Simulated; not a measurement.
Related calculations, starting from GaAs (F-43m).

```cif
data_structure
_symmetry_space_group_name_H-M 'P 1'
_symmetry_Int_Tables_number 1
_cell_length_a 3.9978
_cell_length_b 3.9978
_cell_length_c 3.9978
_cell_angle_alpha 60.000
_cell_angle_beta 60.000
_cell_angle_gamma 60.000
_cell_volume 45.18
loop_
_atom_site_label
_atom_site_type_symbol
_atom_site_fract_x
_atom_site_fract_y
_atom_site_fract_z
_atom_site_occupancy
Ga1 Ga 0.00000 0.00000 0.00000 1
As2 As 0.25000 0.25000 0.25000 1
```

The cell and positions come from the Crystallography Open Database and are kept as given unless a step says otherwise.

Gaps on one mesh (6×6×6 mesh, 188 empty bands, screening to 150 eV, PAW set soft_1 files) as the start is changed. Program: an electronic-structure code.

```
          run  U (eV)  start gap (eV)  G0W0 gap (eV)
          PBE       0           0.516          1.235
PBE+U(Ga-d,1)       1           0.520          1.240
PBE+U(Ga-d,4)       4           0.531          1.253
```

Fit the last column against U by a straight line and predict the withheld run, PBE+U(Ga-d,2) (U = 2). How good is the prediction?

Least squares: the means are x = 1.667 and y = 1.242 eV; Σ(x − x̄)(y − ȳ) = 0.03887 and Σ(x − x̄)² = 8.667, so the slope is 0.004485.

G0W0: 1.235 +0.00448 x eV, with an r.m.s. residual of 0.000 eV. It predicts 1.244 eV; the run gave 1.244 eV, a miss of +0.000 eV, 0 % of the range of the series. The prediction is good.

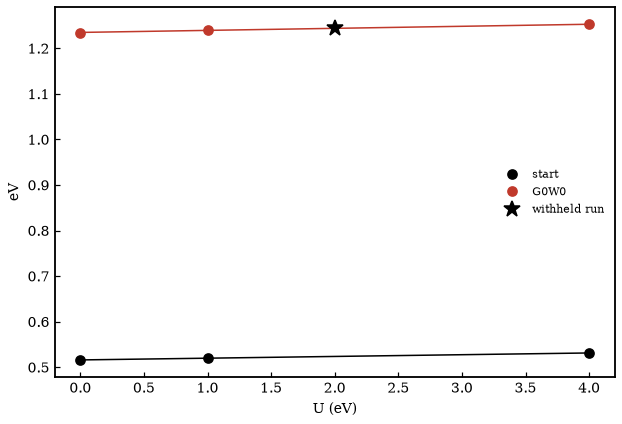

The fit and the withheld run.

The slopes are 0.004 (start) and 0.004 (G0W0) eV per unit.

Limits: not at the basis limit; mesh may overstate the screening; no spin-orbit coupling; coarse k mesh.

Wall times in the study that this comes from, which may hold more runs than are used here (G0W0, GaAs, 2 atoms, k-mesh 6×6×6, cutoff 420 eV, 188 empty bands, screening cutoff 150 eV, contour deformation), all on 1 × NVIDIA H100 80GB HBM3 (shared by up to 6 runs) with 3 threads of AMD EPYC 7R13 (Zen 3), shared host:

| level | runs | wall time |
| --- | --- | --- |
| PBE | 1 | 25 s |
| PBE+U | 3 | 15 to 30 s each |

[Paths, hosts, dates, memory and timing lines, banners, echoed tables and standing remarks are left out of the program output.]

[Logs are printed without paths, hosts, clocks, repeated set-up lines and the standing remarks that a program may print on its own settings, such as how far it seeks lower states.]

[Runs of the session that timed out or met a known fault of the program may be left out.]

[Cells called generated may have been cut or substituted from an entry of the Crystallography Open Database or the Materials Project.]

[Hosts, paths, dates, database ids (printed as entryN), source tags and the programs' standing remarks are cut or masked in the printed files.]
